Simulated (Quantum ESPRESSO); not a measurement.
# O K edges of CaTiO3, LiCuO2 and ZnGeO3

What does the O K edge say about the empty states of the neighbours?

Each spectrum comes from a core-hole supercell calculation (Quantum ESPRESSO XSpectra, PBEsol (with +U on some cations), full core hole (charged cell), supercells with 5.0 to 5.5 Å between holes, Lorentzian half width 0.4 eV up to 4 eV, rising linearly to 1.75 eV at 25 eV (folded afterwards from narrower runs)). Logs are left out.

## 1. The absorbers

| crystal | absorber's surroundings | own zero (eV) | rising edge (eV) | first and strongest maxima up to 24 eV above its own zero, eV (height) |
| --- | --- | --- | --- | --- |
| CaTiO3 (perovskite at 1598 K, I4/mcm) | 2 Ti at 1.95 Å (bent, 170°, site symmetry m2m) | 526.6 | 527.3 | 1.3 eV (1.28), 4.8 eV (2.23), 13.8 eV (1.39) and 20.7 eV (0.84) |
| LiCuO2 (Pnnm) | 2 Cu at 1.87 Å (bent, 95°, site symmetry m) | 525.4 | 525.0 | 0.4 eV (1.86) and 10.5 eV (2.20) |
| ZnGeO3 (R-3) | 1 Ge at 1.90 Å, 1 Ge at 1.96 Å, 1 Zn at 2.02 Å and 1 Zn at 2.34 Å (4-fold, site symmetry 1) | 526.9 | 528.9 | 3.4 eV (2.23), 4.4 eV (1.75) and 9.1 eV (2.27) |

The rising edge is the photon energy at which the scaled intensity first reaches 0.6 (total-energy differences plus the lowest empty eigenvalue of the charged cell, less 8.9 eV, the free-atom term for the hole's spin); it carries a common error. In the free atom PBEsol prices this hole about 2 eV below PBE, which is itself good to a few eV.

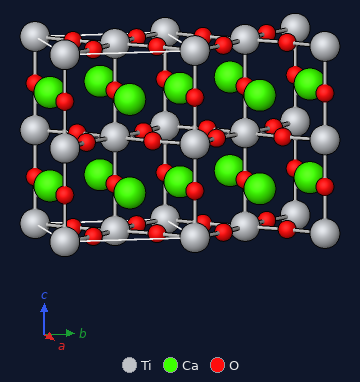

CaTiO3 (perovskite at 1598 K, I4/mcm) (titanium light grey, calcium green, oxygen red). 1×2×1 conventional cells are drawn. Some periodic images of atoms are drawn too.

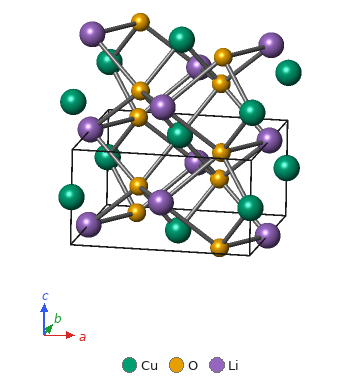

LiCuO2 (Pnnm) (copper teal, oxygen orange, lithium purple). Bonds to atoms that aren't drawn are left out. 1×1×2 cells are drawn. Some periodic images of atoms are drawn too.

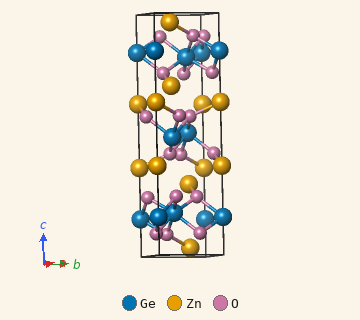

ZnGeO3 (R-3) (germanium blue, zinc orange, oxygen pink). Bonds to atoms that aren't drawn are left out. Some periodic images of atoms are drawn too.

## 2. The spectra

Energy from 525.4 eV, the lowest zero; each curve has a mean of 1 over its first 20 eV:

| E (eV) | CaTiO3 | LiCuO2 | ZnGeO3 |
| --- | --- | --- | --- |
| -2.0 | 0.05 | 0.10 | 0.04 |
| -0.5 | 0.08 | 0.52 | 0.06 |
| 1.0 | 0.21 | 0.90 | 0.10 |
| 2.5 | 1.27 | 0.17 | 0.25 |
| 4.0 | 0.80 | 0.18 | 1.13 |
| 5.5 | 1.88 | 0.35 | 1.58 |
| 7.0 | 1.12 | 1.05 | 1.05 |
| 8.5 | 0.74 | 1.91 | 1.34 |
| 10.0 | 0.89 | 2.13 | 2.15 |
| 11.5 | 1.02 | 1.82 | 1.86 |
| 13.0 | 1.07 | 1.24 | 0.96 |
| 14.5 | 1.37 | 0.85 | 0.61 |
| 16.0 | 1.12 | 0.81 | 0.55 |
| 17.5 | 0.71 | 0.77 | 0.47 |
| 19.0 | 0.68 | 0.65 | 0.47 |
| 20.5 | 0.75 | 0.63 | 0.48 |
| 22.0 | 0.84 | 0.58 | 0.48 |
| 23.5 | 0.74 | 0.62 | 0.49 |
| 25.0 | 0.62 | 0.68 | 0.54 |
| 26.5 | 0.52 | 0.69 | 0.66 |
| 28.0 | 0.53 | 0.73 | 0.81 |
| 29.5 | 0.58 | 0.79 | 0.83 |
| 31.0 | 0.62 | 0.79 | 0.76 |

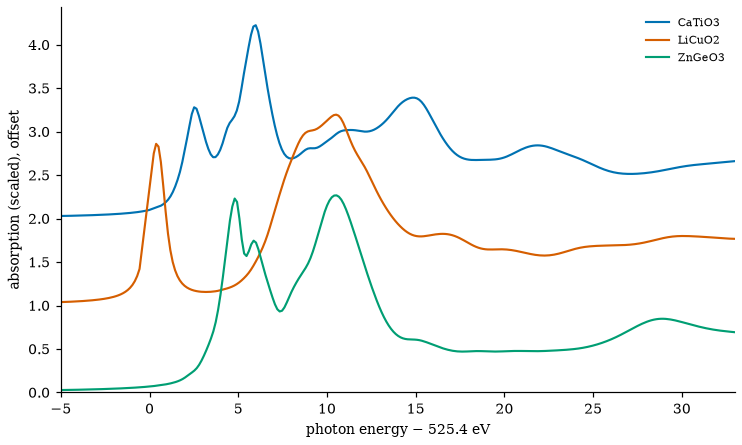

The O K edges.

## 3. Reading

After the best relative shift (up to 4 eV allowed) the most alike pair, ZnGeO3 (R-3) and CaTiO3 (perovskite at 1598 K, I4/mcm), differs by 49 % r.m.s., the least alike, ZnGeO3 (R-3) and LiCuO2 (Pnnm), by 55 %. Between 0 and 20 eV on the axis shown, these two part most near 4.8 eV, where ZnGeO3 (R-3) is higher by 2.0. The rising edges span 3.9 eV, lowest for LiCuO2 (Pnnm). For CaTiO3 (perovskite at 1598 K, I4/mcm): a K edge sees empty p states; the first features are O p mixed into the empty d states of the Ti neighbours, and the broad ones above probably into the cations' higher empty bands. For LiCuO2 (Pnnm): a K edge sees empty p states; the first features are O p mixed into the empty d states of the Cu neighbours, and the broad ones above probably into the cations' higher empty bands. For ZnGeO3 (R-3): a K edge sees empty p states on the absorber.

The starting moments shrank to 0.00 μB or less, so this is hardly a magnetic state. Lifetime broadening is put in by hand, and intensities beyond about 20 eV depend on it. All cells keep the holes under 6.5 Å apart, so shapes are probably not fully converged. CaTiO3 (perovskite at 1598 K, I4/mcm) has several inequivalent sites of the absorber; only the listed one is shown, while a measurement adds them all. The structures are entries of the Crystallography Open Database and the Materials Project (computed), used as given.

Wall times in the study that this comes from, which may hold more runs than are used here, on shared hosts:

| program | run | level | formula | atoms | k-mesh | cutoff | core hole | hardware | runs | wall time |
| --- | --- | --- | --- | --- | --- | --- | --- | --- | --- | --- |
| Quantum ESPRESSO's pw.x | SCF | PBEsol | ZnGeO3 | 10 | 5×5×5 to 7×7×7 | 50 Ry to 75 Ry | various | 4 MPI ranks of Intel Xeon Platinum 8488C (Sapphire Rapids) | 5 | 36 s to 3.4 min each |
| Quantum ESPRESSO's ld1.x | pseudopotential | PBEsol | ZnGeO3 | 10 | – | – | FCH | 1 thread of Intel Xeon Platinum 8488C (Sapphire Rapids) | 1 | 0.77 s |
| Quantum ESPRESSO's xspectra.x | absorption spectrum | PBEsol | ZnGeO3 | 10 | 6×6×6 | 50 Ry | FCH | 4 MPI ranks of Intel Xeon Platinum 8488C (Sapphire Rapids) | 1 | 3.4 min |
| Quantum ESPRESSO's pw.x | SCF | PBEsol+U, spin-polarised | LiCuO2 | 8 | 5×5×10 | 50 Ry | – | 4 MPI ranks of Arm Neoverse V1 | 1 | 2.6 min |
| Quantum ESPRESSO's pw.x | SCF | PBEsol+U, spin-polarised | LiCuO2 | 16 | 4×4×4 | 50 Ry | various | 4 MPI ranks of Arm Neoverse V1 | 3 | 5.3 to 6.1 min each |
| Quantum ESPRESSO's ld1.x | pseudopotential | PBEsol+U | LiCuO2 | 16 | – | – | FCH | 1 thread of Arm Neoverse V1 | 1 | 0.65 s |
| Quantum ESPRESSO's xspectra.x | absorption spectrum | PBEsol+U | LiCuO2 | 16 | 5×5×5 | 50 Ry | FCH | 4 MPI ranks of Arm Neoverse V1 | 1 | 13 min |
| Quantum ESPRESSO's pw.x | SCF | PBEsol | CaTiO3 | 10 | 5×5×5 to 7×7×7 | 52 Ry | various | 4 MPI ranks of AMD EPYC 9R45 (Zen 5) | 4 | 44 s to 2.8 min each |
| Quantum ESPRESSO's ld1.x | pseudopotential | PBEsol | CaTiO3 | 10 | – | – | FCH | 1 thread of AMD EPYC 9R45 (Zen 5) | 1 | 0.71 s |
| Quantum ESPRESSO's xspectra.x | absorption spectrum | PBEsol | CaTiO3 | 10 | 6×6×6 | 52 Ry | FCH | 4 MPI ranks of AMD EPYC 9R45 (Zen 5) | 1 | 94 s |

Each time is that of one step. Some steps read the files of earlier runs, which need not all be listed here.

[Hosts, paths, dates, database ids (printed as entryN), source tags and the programs' standing remarks are cut or masked in the printed files.]

[This study's Quantum ESPRESSO runs used version 7.5.]
